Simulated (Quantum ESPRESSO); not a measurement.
# Magnetic state of BaMn2P2 from several starts

Aim: find out which collinear order of BaMn2P2 costs least.

Program: Quantum ESPRESSO 7.5. Level of theory: PBE; plane waves with GBRV 1.5 PBE potentials, no spin-orbit coupling. Results are calculated unless marked as measured.

**What experiment says.**

For BaMn2P2, tetragonal ThCr2Si2-type (quoted from earlier work), “Nature of the Magnetic Order in BaMn2As2” (2009, arxiv:0907.4094) quotes earlier work: moment (ordered moment per Mn) 4.2 ± 0.1 μB [literature value cited for comparison; measurement temperature and sample form not stated …].

This is a report of a sequence of runs, with most program output left out.

## 1. The structure

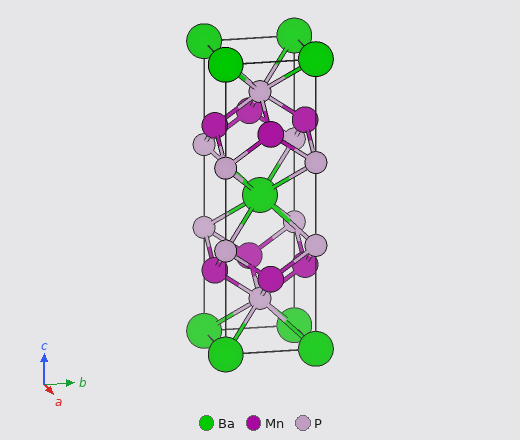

Start, viewed slightly off an axis; barium green, manganese purple, phosphorus pink. This picture shows the conventional cell, with its axes. Some periodic images of atoms are drawn too.

Structure file:

```cif
data_structure
_symmetry_space_group_name_H-M 'P 1'
_symmetry_Int_Tables_number 1
_cell_length_a 7.1271
_cell_length_b 7.1271
_cell_length_c 7.1271
_cell_angle_alpha 147.096
_cell_angle_beta 147.096
_cell_angle_gamma 47.222
_cell_volume 106.43
loop_
_atom_site_label
_atom_site_type_symbol
_atom_site_fract_x
_atom_site_fract_y
_atom_site_fract_z
_atom_site_occupancy
Ba1 Ba 0.00000 0.00000 0.00000 1
Mn2 Mn 0.75000 0.25000 0.50000 1
Mn3 Mn 0.25000 0.75000 0.50000 1
P4 P 0.35700 0.35700 0.00000 1
P5 P 0.64300 0.64300 0.00000 1
```

The cell comes from the Crystallography Open Database.

## 2. Run 1, typed as ferro ++

The signs are those of the starting moments on the seeded atoms, the atoms that are given a moment.

Contents of pw.in:

```
&CONTROL
  calculation = 'scf'
  prefix = 'pwscf'
  outdir = './tmp'
  pseudo_dir = './pseudo'
  disk_io = 'nowf'
  tprnfor = .true.
  tstress = .true.
/
&SYSTEM
  ibrav = 0
  celldm(1) = 8
  nat = 5
  ntyp = 3
  ecutwfc = 40
  ecutrho = 280
  nbnd = 38
  occupations = 'smearing'
  smearing = 'fd'
  degauss = 0.00367493
  nspin = 2
  starting_magnetization(1) = 0
  starting_magnetization(2) = 0.2333
  starting_magnetization(3) = 0
/
&ELECTRONS
  conv_thr = 1d-08
  electron_maxstep = 150
  mixing_beta = 0.3
/
ATOMIC_SPECIES
Ba    137.3270 ba_pbe_v1.uspp.F.UPF
Mn     54.9380 mn_pbe_v1.5.uspp.F.UPF
P      30.9738 p_pbe_v1.5.uspp.F.UPF
CELL_PARAMETERS alat
  -0.4768015228196    0.4768015228196    1.5426070571086
   0.4768015228196   -0.4768015228196    1.5426070571086
   0.4768015228196    0.4768015228196   -1.5426070571086
ATOMIC_POSITIONS crystal
Ba      0.0000000000    0.0000000000    0.0000000000
Mn      0.7500000000    0.2500000000    0.5000000000
Mn      0.2500000000    0.7500000000    0.5000000000
P       0.3570000000    0.3570000000    0.0000000000
P       0.6430000000    0.6430000000    0.0000000000
K_POINTS automatic
16 16 16 0 0 0
```

Started as:

```
OMP_NUM_THREADS=1 mpirun -n 8 pw.x -nk 8 -in pw.in > pw.out
```

Elapsed: 26 min, on 8 MPI ranks of Arm Neoverse N1, shared host; peak memory 2.6 GiB; 3.4 h of CPU time.

Spin moment in the atom's sphere by atom:

```tsv
atom	spin moment in the atom's sphere (μB)
Ba1	0.01
Mn2	2.75
Mn3	2.75
P4	-0.10
P5	-0.10
```

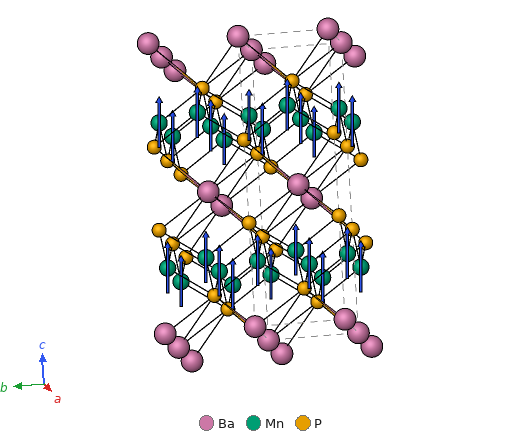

Spin moment in the atom's sphere as arrows, the longest 2.75 μB. Up and down stand for the sign. Arrows give size and sign along the axis of quantisation, drawn up and down the page. 2×2×1 conventional cells are drawn. Some periodic images of atoms are drawn too.

Numbers from this step:

```
smearing term TS       : 0.04484 eV
pressure               : -7.286 GPa
magnetization          : 5.683 μB
absolute magnetization : 6.357 μB
final state            : ferromagnetic
```

## 3. Run 2 (antiferro +−)

pw.in: that of step 2 with these lines changed.

```diff
@@ -13,6 +13,6 @@
   nat = 5
-  ntyp = 3
+  ntyp = 4
   ecutwfc = 40
   ecutrho = 280
-  nbnd = 38
+  nbnd = 34
   occupations = 'smearing'
@@ -23,3 +23,4 @@
   starting_magnetization(2) = 0.2333
-  starting_magnetization(3) = 0
+  starting_magnetization(3) = -0.2333
+  starting_magnetization(4) = 0
 /
@@ -32,3 +33,4 @@
 Ba    137.3270 ba_pbe_v1.uspp.F.UPF
-Mn     54.9380 mn_pbe_v1.5.uspp.F.UPF
+Mn1    54.9380 mn_pbe_v1.5.uspp.F.UPF
+Mn2    54.9380 mn_pbe_v1.5.uspp.F.UPF
 P      30.9738 p_pbe_v1.5.uspp.F.UPF
@@ -40,4 +42,4 @@
 Ba      0.0000000000    0.0000000000    0.0000000000
-Mn      0.7500000000    0.2500000000    0.5000000000
-Mn      0.2500000000    0.7500000000    0.5000000000
+Mn1     0.7500000000    0.2500000000    0.5000000000
+Mn2     0.2500000000    0.7500000000    0.5000000000
 P       0.3570000000    0.3570000000    0.0000000000
```

The job ended after 21 min (8 MPI ranks; peak memory 2.7 GiB; 2.8 h of CPU time).

Spin moment in the atom's sphere by atom:

```tsv
atom	spin moment in the atom's sphere (μB)
Ba1	0.00
Mn2	3.32
Mn3	-3.32
P4	0.00
P5	0.00
```

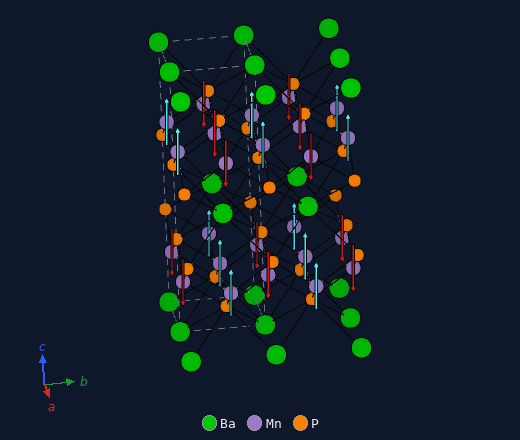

Spin moment in the atom's sphere as arrows, the longest 3.32 μB. Up and down stand for the sign. Arrows give size and sign along the axis of quantisation, drawn up and down the page. The two directions have two colours. 2×2×1 conventional cells are drawn. Some periodic images of atoms are drawn too.

Read from the output:

* smearing term TS: 0.002143 eV
* pressure: -3.458 GPa
* magnetization: 0 μB
* absolute magnetization: 7.591 μB
* final state: antiferromagnetic

## 4. Run 3, typed as no spin polarisation

pw.in: that of step 3 with these lines changed.

```diff
@@ -13,3 +13,3 @@
   nat = 5
-  ntyp = 4
+  ntyp = 3
   ecutwfc = 40
@@ -20,7 +20,2 @@
   degauss = 0.00367493
-  nspin = 2
-  starting_magnetization(1) = 0
-  starting_magnetization(2) = 0.2333
-  starting_magnetization(3) = -0.2333
-  starting_magnetization(4) = 0
 /
@@ -33,4 +28,3 @@
 Ba    137.3270 ba_pbe_v1.uspp.F.UPF
-Mn1    54.9380 mn_pbe_v1.5.uspp.F.UPF
-Mn2    54.9380 mn_pbe_v1.5.uspp.F.UPF
+Mn     54.9380 mn_pbe_v1.5.uspp.F.UPF
 P      30.9738 p_pbe_v1.5.uspp.F.UPF
@@ -42,4 +36,4 @@
 Ba      0.0000000000    0.0000000000    0.0000000000
-Mn1     0.7500000000    0.2500000000    0.5000000000
-Mn2     0.2500000000    0.7500000000    0.5000000000
+Mn      0.7500000000    0.2500000000    0.5000000000
+Mn      0.2500000000    0.7500000000    0.5000000000
 P       0.3570000000    0.3570000000    0.0000000000
```

Elapsed: 9.5 min, on 8 MPI ranks; peak memory 1.6 GiB.

This step gave:

| Quantity | Value |
| --- | --- |
| smearing term TS | 0.07183 eV |
| pressure | -14.74 GPa |
| final state | non-magnetic (no spin polarisation) |

## 5. Energies of the orders

An order is kept where moments of 0.15 μB or more survive with the typed signs; meshes match where a doubled cell samples the same k points as the first cell.

Orders:

```tsv
start	final state	typed order kept	energy over the lowest (meV a seeded atom)	largest site moment (μB)	net moment (μB a cell of the first run)	mesh matched	CPU time (s)
ferro ++	ferromagnetic	yes	382.6	2.755	5.683	yes	12326
antiferro +-	antiferromagnetic	yes	0	3.322	0	yes	10008
no spin polarisation	non-magnetic	-	772.8	0	0	yes	4573
```

## 6. Summary of results

```yaml
lowest_state_found: antiferromagnetic (from antiferro +-)
largest_site_moment: 3.32 μB
next_state_with_moments: ferromagnetic, 383 meV a seeded atom higher
state_without_moments: 773 meV a seeded atom higher
```

What this shows: This is the lowest of 3 collinear or spinless starts, no proof of the ground state. A computed site moment is spin alone and hangs on the region that is counted: the program's spheres do not touch and miss the tail of the moment. Measured moments hold any orbital part as well, and belong to the order of the sample, which need not be the order of this run.

Computed beside measured:

| quantity | measured | in the sphere |
| --- | --- | --- |
| moment (Mn) (μB) | 4.2 | 3.32 (-20.9 %) |

Measured values from arxiv:0907.4094 (2009).

Verdict: The moment is off by -20.9 %. No cell relaxation is part of this session.

[Logs and program files are shortened in this print: banners, set-up blocks, solver, clock and traceback lines can be left out without a mark of their own.]

[Logs are printed without paths, hosts, clocks, repeated set-up lines and the standing remarks that a program may print on its own settings, such as how far it seeks lower states.]

[Hosts, paths, dates, database ids (printed as entryN), source tags and the programs' standing remarks are cut or masked in the printed files.]

[Where a cell is said to come from a database of computed structures, the database is the Materials Project.]
